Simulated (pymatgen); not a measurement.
# Simulated X-ray powder pattern of BaMn₂Sb₂

BaMn₂Sb₂ in the tetragonal space group I4/mmm; a = 4.530 Å and c = 12.944 Å (computed by DFT). The X-ray powder pattern was calculated from the crystal structure from 5° to 65° for Cu Kα₁ radiation (1.5406 Å) (kinematic theory, neutral, spherical atoms, B factors of 1.1 to 1.3 Å²). Lines under 2 % of the strongest are left out.

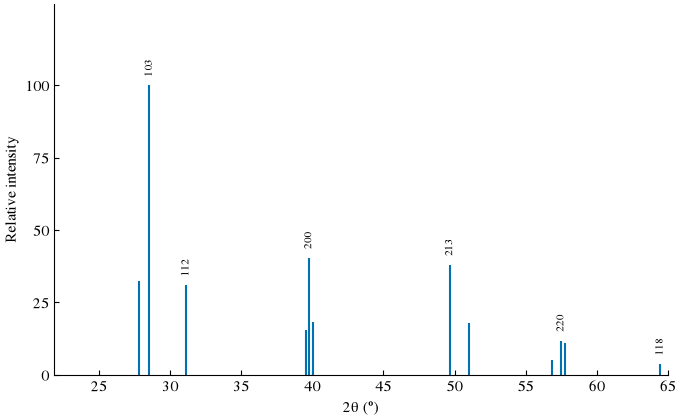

The strongest line is (103) at 2θ = 28.55°, which by Bragg's law belongs to a spacing of 3.124 Å. The next strongest, (200) at 39.76°, reaches 40 % of it. Towards low angles the pattern ends with (110) at 27.83°, from planes 3.203 Å apart. For every line h + k + l is even: the cell is body-centred, and the other reflections cancel.

Cost of the run (pymatgen, X-ray powder pattern, BaMn2Sb2): 1.5 s of wall time on 1 thread of Arm Neoverse V2, shared host.
